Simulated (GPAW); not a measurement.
# SnS2: G0W0 on several meshes in GPAW

Wanted: mesh dependence and cost of G0W0 for SnS2.

Method: PBE and many-body steps on it, plane waves, in GPAW 26.7.0.

The database entry behind the starting cell differs from later determinations by our own check (c about 0.5 % short), so it need not match the best structure at ambient conditions.

### 1. The structure

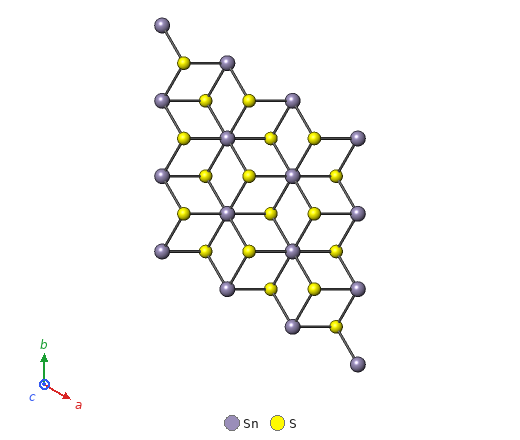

The starting structure, seen from above (tin purple, sulfur yellow). 3×3×1 cells are drawn. Some periodic images of atoms are drawn too.

The cell holds 3 atoms: 1 Sn and 2 S. Cell: a = 3.639 Å, b = 3.639 Å, c = 13.900 Å, α = 90.0°, β = 90.0°, γ = 120.0°. It derives from SnS2. Vacuum lies along c.

Coordinates:

```cif
data_structure
_symmetry_space_group_name_H-M 'P 1'
_symmetry_Int_Tables_number 1
_cell_length_a 3.6390
_cell_length_b 3.6390
_cell_length_c 13.9000
_cell_angle_alpha 90.000
_cell_angle_beta 90.000
_cell_angle_gamma 120.000
_cell_volume 159.41
loop_
_atom_site_label
_atom_site_type_symbol
_atom_site_fract_x
_atom_site_fract_y
_atom_site_fract_z
_atom_site_occupancy
Sn1 Sn 0.00000 0.00000 0.50000 1
S2 S 0.33333 0.66667 0.60554 1
S3 S 0.66667 0.33333 0.39446 1
```

### 2. Empty states on the mesh, 9×9×1 mesh, 269 bands

This step: GPAW 26.7.0; DFT, PBE, plane waves, PAW.

The sums over transitions need many empty states on a uniform mesh; this step solves for them.

Contents of run.py:

```python
import json
import numpy as np
from gpaw.mpi import world
from gpaw import GPAW

calc = GPAW('gs.gpw').fixed_density(kpts={'size': (9, 9, 1), 'gamma': True},
    parallel={'domain': 1, 'band': 1},
    txt='nscf.txt')
calc.diagonalize_full_hamiltonian(nbands=269)
calc.write('full.gpw', mode='all')
res = {}
kpts = calc.get_ibz_k_points()
res['kpts'] = kpts
res['eigenvalues'] = [calc.get_eigenvalues(kpt=k) for k in range(len(kpts))]
res['n_electrons'] = calc.get_number_of_electrons()

if world.rank == 0:
    with open('result.json', 'w') as f:
        json.dump(res, f, default=lambda x: x.tolist())
```

Started as:

```bash
$ mpirun -n 4 gpaw python run.py
```

Numbers of over 12 decimals in the logs are rounded to 6 here.

What it wrote:

```text
Diagonalizing LCAO Hamiltonian
Converting LCAO to pw mode
convergence criteria:
- Maximum integral of absolute [eigenst]ate change: 4e-08 eV^2 / valence electron
maximum number of iterations: 100

SCF iterations
|iter     |     time |      energy | eigst |  dens |
|iter:   1|  |             | +0.77 |       |
|iter:   2|  |             | -0.53 |       |
|iter:   3|  |             | -1.39 |       |
[...]
|iter:  10|  |             | -6.42 |       |
|iter:  11|  |             | -7.02 |       |
|iter:  12|  |             | -7.68c|       |
SCF steps: 12
  __  _  _
 | _ |_)|_||  |
 |__||  | ||/\| - 26.7.0

Input parameters:
  mode=PW(ecut=450.000000),
  convergence={'density': 1e-06, 'bands': -3},
  gpts=array([18, 18, 70]),
  kpts=MonkhorstPack(size=(9, 9, 1), gamma=True),
  maxiter=100,
  nbands=20,
  occupations=Occupations(name='fermi-dirac', width=0.001, fixmagmom=False),
  parallel={'domain': 1, 'band': 1},
  xc=XC(name='PBE')
Matrix size: 3505x3505
# Writing to full.gpw (mode='all')
  [... matrices ...]

timing:  # [seconds]
  Total: 126.499  # ━━━━━━━━━━━━━━━━━━━━━━━━━━━━━━━━━━━━━━━━━━━━━━━━━━━━━━━━━
```

Wall time 2.2 min (4 MPI ranks of Arm Neoverse V1, shared host); peak memory 4.6 GiB.

This step gave:

- gap: 1.714 eV
- k of the valence top: 0.1111, 0, 0
- k of the conduction bottom: 0.4444, 0, 0
- least direct gap: 1.959 eV
- k points computed: 12
- lowest point of the top converged band, above the valence top: 77.4833 eV

On this mesh the gap is 1.714 eV.

### 3. 9×9×1

Now the one-shot GW correction: screening in the RPA, then the self-energy of the levels asked for.

This step: G0W0 on PBE, plane waves, PAW.

Contents of run.py:

```python
import json
import numpy as np
from gpaw.mpi import world
from gpaw.response.g0w0 import G0W0

gw = G0W0('full.gpw',
    filename='gw',
    kpts=[0, 1, 9],
    bands=(11, 15),
    ecut=48,
    nbands=120,
    truncation='2D',
    integrate_gamma='sphere',
    q0_correction=True,
    frequencies={'type': 'nonlinear', 'domega0': 0.15, 'omega2': 15.0},
    eta=0.1,
    nblocksmax=True)
gw.calculate()
res = {mode: {k: v for k, v in r.items() if k != 'sigma_eskwn'}
       for mode, r in gw.all_results.items()}

if world.rank == 0:
    with open('result.json', 'w') as f:
        json.dump(res, f, default=lambda x: x.tolist())
```

Started as:

```bash
$ mpirun -n 4 gpaw python run.py
```

What it wrote:

```text
Using integrator: PointIntegrator
NonLinearFrequencyDescriptor(from 0.000 to 68.588 eV, 159 points)
Nonperiodic BCs:  [False False  True]
Using integrator: PointIntegrator
NonLinearFrequencyDescriptor(from 0.000 to 68.588 eV, 159 points)
Nonperiodic BCs:  [False False  True]
Applying analytical 2D correction to W:
    Evaluating Gamma point contribution to W on a 17x17x1 grid
  ___  _ _ _
 |   || | | |
 | | || | | |
 |__ ||_____|
 |___|

BZ k-points: Symmetries present (total): 12

  [... matrices ...]
81 k-points: 9 x 9 x 1 Monkhorst-Pack grid
12 k-points in the irreducible part of the Brillouin zone
       k-points in crystal coordinates                weights
   0:     0.00000000    0.00000000    0.00000000          1/81
   1:     0.11111111    0.00000000    0.00000000          6/81
   2:     0.22222222   -0.11111111    0.00000000          6/81
   3:     0.22222222    0.00000000    0.00000000          6/81
   4:     0.33333333   -0.11111111    0.00000000         12/81
   5:     0.33333333    0.00000000    0.00000000          6/81
   6:     0.33333333    0.33333333    0.00000000          2/81
   7:     0.44444444   -0.22222222    0.00000000          6/81
   8:     0.44444444   -0.11111111    0.00000000         12/81
   9:     0.44444444    0.00000000    0.00000000          6/81
          ...
  11:     0.44444444    0.44444444    0.00000000          6/81

Distributing spins, k-points and bands (1 x 3 x 4) over 1 process
Number of blocks: 4

Quasi particle states:
k-points (IBZ indices): [0, 1, 9]
Band range: (11, 15)
  [... matrices ...]
Computational parameters:
Plane wave cut-off: 48 eV
Number of bands: 120
Coulomb cutoff: 2D
Broadening: 0.1 eV

fxc modes: GW
Kernel: RPA
Using full-frequency real axis integration
Summing all q:

Calculating screened Coulomb potential
2D Coulomb truncation
NonLinearFrequencyDescriptor(from 0.000 to 68.588 eV, 159 points)
Removing empty qpoint cache files...

Calculating chi0 body with:
    Ground state adapter containing:
    Number of spins: 1
    Number of kpoints: 81
    Number of irreducible kpoints: 12
    Number of completely occupied states: 13
    Number of partially occupied states: 13
    Occupied states memory: 4.498901 M / cpu

    Linear response parametrization:
    q_c: [0.0, 0.0, 0.0]
    Number of frequency points: 159
    Planewave cutoff: 48.0
    Number of bands: 120
    Number of planewaves: 111
    Broadening (eta): 0.1
    comm.size: 4
    kncomm.size: 1
    blockcomm.size: 4

    Memory estimate of potentially large arrays:
        chi0_wGG: 7.473141 M / cpu
Integrating chi0 body.

Symmetries of q_c:
    Direct symmetries (Uq -> q): 12
    Indirect symmetries (TUq -> q): 0
In total 12 allowed symmetries.

  [... matrices ...]
12 groups of equivalent kpoints. 85.185185% reduction.

Integral kind: spectral function
Integrating chi0 head and wings.

Symmetries of q_c:
    Direct symmetries (Uq -> q): 12
    Indirect symmetries (TUq -> q): 0
In total 12 allowed symmetries.

  [... matrices ...]
12 groups of equivalent kpoints. 85.185185% reduction.

Integral kind: spectral function wings

Calculating chi0 body with:
    Ground state adapter containing:
    Number of spins: 1
    Number of kpoints: 81
    Number of irreducible kpoints: 12
    Number of completely occupied states: 13
    Number of partially occupied states: 13
[... the further q-points ...]

Results:
f:      Occupation numbers
eps:     KS-eigenvalues [eV]
vxc:     KS vxc [eV]
exx:     Exact exchange [eV]
sigma:   Self-energies [eV]
dsigma:  Self-energy derivatives
Z:       Renormalization factors
qp:      QP-energies [eV]

k-point 0 (0): (0.000, 0.000, 0.000)                GW
band       f     eps     vxc     exx   sigma  dsigma       Z      qp
                                                                   GW
  11   1.000  -2.062 -16.023 -18.333   1.821  -0.340   0.746  -2.427
  12   1.000  -2.062 -16.023 -18.333   1.821  -0.340   0.746  -2.427
  13   0.000   0.611 -15.085 -11.267  -2.330  -0.265   0.791   1.788
  14   0.000   1.921 -12.389  -8.035  -3.087  -0.257   0.796   2.930

k-point 1 (1): (0.111, 0.000, 0.000)                GW
band       f     eps     vxc     exx   sigma  dsigma       Z      qp
                                                                   GW
  11   1.000  -2.578 -15.347 -17.840   1.914  -0.347   0.742  -3.007
  12   1.000  -1.972 -15.984 -18.300   1.834  -0.333   0.750  -2.333
[...]
k-point 2 (9): (0.444, 0.000, 0.000)                GW
band       f     eps     vxc     exx   sigma  dsigma       Z      qp
                                                                   GW
[...]
12   1.000  -2.216 -15.719 -18.218   1.926  -0.342   0.745  -2.643
  13   0.000  -0.258 -14.195 -10.504  -2.214  -0.282   0.780   0.895
  14   0.000   2.881 -12.058  -7.551  -3.191  -0.275   0.784   3.913
```

The job ended after 2.7 min (4 MPI ranks; peak memory 1.9 GiB; 11 min of CPU time).

This step gave:

```
G0W0 gap on the points computed              : 3.227 eV
least direct G0W0 gap on the computed points : 3.538 eV
Z at the valence top                         : 0.7501
Z at the conduction bottom                   : 0.7799
starting gap on the mesh                     : 1.714 eV
k of the valence top                         : 0.1111, 0, 0
k of the conduction bottom                   : 0.4444, 0, 0
```

The gap on the mesh goes from 1.71 eV to 3.23 eV, a correction of +1.51 eV.

### 4. Empty states on the mesh, 6×6×1 mesh, 130 bands

This step: DFT, PBE, plane waves, PAW.

Contents of run.py:

```python
import json
import numpy as np
from gpaw.mpi import world
from gpaw import GPAW

calc = GPAW('gs.gpw').fixed_density(kpts={'size': (6, 6, 1), 'gamma': True},
    nbands=151,
    convergence={'bands': 130},
    update_fermi_level=True,
    txt='nscf.txt')
calc.write('full.gpw', mode='all')
res = {}
kpts = calc.get_ibz_k_points()
res['kpts'] = kpts
res['eigenvalues'] = [calc.get_eigenvalues(kpt=k) for k in range(len(kpts))]
res['n_electrons'] = calc.get_number_of_electrons()

if world.rank == 0:
    with open('result.json', 'w') as f:
        json.dump(res, f, default=lambda x: x.tolist())
```

Started as:

```bash
$ mpirun -n 4 gpaw python run.py
```

What it wrote:

```text
Diagonalizing LCAO Hamiltonian
Converting LCAO to pw mode
convergence criteria:
- Maximum integral of absolute [eigenst]ate change: 4e-08 eV^2 / valence electron
maximum number of iterations: 100

SCF iterations
|iter     |     time |      energy | eigst |  dens |
|iter:   1|  |             | +4.10 |       |
|iter:   2|  |             | +2.86 |       |
|iter:   3|  |             | +1.77 |       |
[...]
|iter:  15|  |             | -6.63 |       |
|iter:  16|  |             | -7.10 |       |
|iter:  17|  |             | -7.53c|       |
SCF steps: 17
  __  _  _
 | _ |_)|_||  |
 |__||  | ||/\| - 26.7.0

Input parameters:
  mode=PW(ecut=450.000000),
  convergence={'bands': 130},
  gpts=array([18, 18, 70]),
  kpts=MonkhorstPack(size=(6, 6, 1), gamma=True),
  maxiter=100,
  nbands=151,
  occupations=Occupations(name='fermi-dirac', width=0.001, fixmagmom=False),
  parallel={},
  xc=XC(name='PBE')
# Writing to full.gpw (mode='all')
  [... matrices ...]

timing:  # [seconds]
  Total: 0.045  # ━━━━━━━━━━━━━━━━━━━━━━━━━━━━━━━━━━━━━━━━━━━━━━━━━━━━━━━━━━━
```

The job ended after 40 s (4 MPI ranks; peak memory 0.88 GiB; 2.7 min of CPU time).

This step gave:

```yaml
gap: 1.651 eV
k_of_the_valence_top: 0.1667, 0, 0
k_of_the_conduction_bottom: 0.5, 0.5, 0
least_direct_gap: 1.910 eV
k_points_computed: 7
lowest_point_of_the_top_converged_band_above_the_valence_top: 45.93 eV
```

On this mesh the gap is 1.651 eV.

### 5. 6×6×1

This step: G0W0 on PBE, plane waves, PAW.

Contents of run.py:

```python
import json
import numpy as np
from gpaw.mpi import world
from gpaw.response.g0w0 import G0W0

gw = G0W0('full.gpw',
    filename='gw',
    kpts=[0, 1, 6],
    bands=(11, 15),
    ecut=48,
    nbands=120,
    truncation='2D',
    integrate_gamma='sphere',
    q0_correction=True,
    frequencies={'type': 'nonlinear', 'domega0': 0.15, 'omega2': 15.0},
    eta=0.1,
    nblocksmax=True)
gw.calculate()
res = {mode: {k: v for k, v in r.items() if k != 'sigma_eskwn'}
       for mode, r in gw.all_results.items()}

if world.rank == 0:
    with open('result.json', 'w') as f:
        json.dump(res, f, default=lambda x: x.tolist())
```

Started as:

```bash
$ mpirun -n 4 gpaw python run.py
```

What it wrote:

```text
Using integrator: PointIntegrator
NonLinearFrequencyDescriptor(from 0.000 to 68.588 eV, 159 points)
Nonperiodic BCs:  [False False  True]
Using integrator: PointIntegrator
NonLinearFrequencyDescriptor(from 0.000 to 68.588 eV, 159 points)
Nonperiodic BCs:  [False False  True]
Applying analytical 2D correction to W:
    Evaluating Gamma point contribution to W on a 25x25x1 grid
  ___  _ _ _
 |   || | | |
 | | || | | |
 |__ ||_____|
 |___|

BZ k-points: Symmetries present (total): 12

  [... matrices ...]
36 k-points: 6 x 6 x 1 Monkhorst-Pack grid + [1/12,1/12,0.000000]
7 k-points in the irreducible part of the Brillouin zone
       k-points in crystal coordinates                weights
   0:     0.00000000    0.00000000    0.00000000          1/36
   1:     0.16666667    0.00000000    0.00000000          6/36
   2:     0.33333333   -0.16666667    0.00000000          6/36
   3:     0.33333333    0.00000000    0.00000000          6/36
   4:     0.33333333    0.33333333    0.00000000          2/36
   5:     0.50000000    0.33333333    0.00000000         12/36
   6:     0.50000000    0.50000000    0.00000000          3/36

Distributing spins, k-points and bands (1 x 3 x 4) over 1 process
Number of blocks: 4

Quasi particle states:
k-points (IBZ indices): [0, 1, 6]
Band range: (11, 15)
  [... matrices ...]
Computational parameters:
Plane wave cut-off: 48 eV
Number of bands: 120
Coulomb cutoff: 2D
Broadening: 0.1 eV

fxc modes: GW
Kernel: RPA
Using full-frequency real axis integration
Summing all q:

Calculating screened Coulomb potential
2D Coulomb truncation
NonLinearFrequencyDescriptor(from 0.000 to 68.588 eV, 159 points)
Removing empty qpoint cache files...

Calculating chi0 body with:
    Ground state adapter containing:
    Number of spins: 1
    Number of kpoints: 36
[...]
comm.size: 4
    kncomm.size: 1
    blockcomm.size: 4

    Memory estimate of potentially large arrays:
        chi0_wGG: 7.473141 M / cpu
Integrating chi0 body.

Symmetries of q_c:
    Direct symmetries (Uq -> q): 12
    Indirect symmetries (TUq -> q): 0
In total 12 allowed symmetries.

  [... matrices ...]
7 groups of equivalent kpoints. 80.555556% reduction.

Integral kind: spectral function
Integrating chi0 head and wings.

Symmetries of q_c:
    Direct symmetries (Uq -> q): 12
    Indirect symmetries (TUq -> q): 0
In total 12 allowed symmetries.

  [... matrices ...]
7 groups of equivalent kpoints. 80.555556% reduction.

Integral kind: spectral function wings

Calculating chi0 body with:
    Ground state adapter containing:
    Number of spins: 1
    Number of kpoints: 36
    Number of irreducible kpoints: 7
    Number of completely occupied states: 13
    Number of partially occupied states: 13
[... the further q-points ...]

Results:
f:      Occupation numbers
eps:     KS-eigenvalues [eV]
vxc:     KS vxc [eV]
exx:     Exact exchange [eV]
sigma:   Self-energies [eV]
dsigma:  Self-energy derivatives
Z:       Renormalization factors
qp:      QP-energies [eV]

k-point 0 (0): (0.000, 0.000, 0.000)                GW
band       f     eps     vxc     exx   sigma  dsigma       Z      qp
                                                                   GW
  11   1.000  -2.062 -16.023 -18.363   1.827  -0.338   0.747  -2.445
  12   1.000  -2.062 -16.023 -18.363   1.828  -0.338   0.747  -2.445
  13   0.000   0.611 -15.085 -11.228  -2.352  -0.276   0.783   1.791
[...]
k-point 1 (1): (0.167, 0.000, 0.000)                GW
band       f     eps     vxc     exx   sigma  dsigma       Z      qp
                                                                   GW
[...]
k-point 2 (6): (0.500, 0.500, 0.000)                GW
band       f     eps     vxc     exx   sigma  dsigma       Z      qp
                                                                   GW
[...]
13   0.000  -0.319 -14.170 -10.494  -2.189  -0.287   0.777   0.837
  14   0.000   2.853 -12.025  -7.514  -3.180  -0.273   0.786   3.899
```

Wall time 49 s (4 MPI ranks); peak memory 1.4 GiB.

This step gave:

| Quantity | Value |
| --- | --- |
| G0W0 gap on the points computed | 3.193 eV |
| least direct G0W0 gap on the computed points | 3.512 eV |
| Z at the valence top | 0.7490 |
| Z at the conduction bottom | 0.7767 |
| starting gap on the mesh | 1.651 eV |
| k of the valence top | 0.1667, 0, 0 |
| k of the conduction bottom | 0.5, 0.5, 0 |

Against G0W0 in GPAW (9×9×1 mesh, 120 bands, screening to 48 eV, full frequency, Hilbert transform), the gap moves by −0.035 eV.

### 6. Side by side

Times are wall times on 4 MPI ranks of Arm Neoverse V1, shared host, good to a factor of about two.

| run | mesh | bands | screening cutoff (eV) | DFT gap (eV) | gap on the mesh (eV) | direct (eV) | time |
| --- | --- | --- | --- | --- | --- | --- | --- |
| 9×9×1 | 9×9×1 | 120 | 48 | 1.714 | 3.227 | 3.538 | 2.7 min |
| 6×6×1 | 6×6×1 | 120 | 48 | 1.651 | 3.193 | 3.512 | 49 s |

### 7. Summary of results

- 9×9×1: 3.227 eV
- 6×6×1: 3.193 eV
- known limits: not at the basis limit; no spin-orbit coupling

**Reading.** 6×6×1: −0.035 eV against 9×9×1, −0.063 eV of it in the start. Bands and cutoff are finite, so the gap is not at the basis limit. The miss can reach some tenths of an eV and take either sign; the mesh is an error of its own. These stock PAW sets were not made for GW. In the G0W0 runs levels were corrected at 3 k points alone, so a gap called «on the mesh» is the least over those, and an edge elsewhere would be missed. A denser mesh or path gives a starting gap of 1.65 eV: the GW mesh misses a band edge, so its gaps are not the fundamental one. The many-body steps are scalar-relativistic: spin-orbit coupling is not in them.

[Paths, hosts, dates, memory and timing lines, banners, echoed tables and standing remarks are left out of the program output.]

[Logs are printed without paths, hosts, clocks, repeated set-up lines and the standing remarks that a program may print on its own settings, such as how far it seeks lower states.]

[Runs of the session that timed out or met a known fault of the program may be left out.]

[Hosts, paths, dates, database ids (printed as entryN), source tags and the programs' standing remarks are cut or masked in the printed files.]
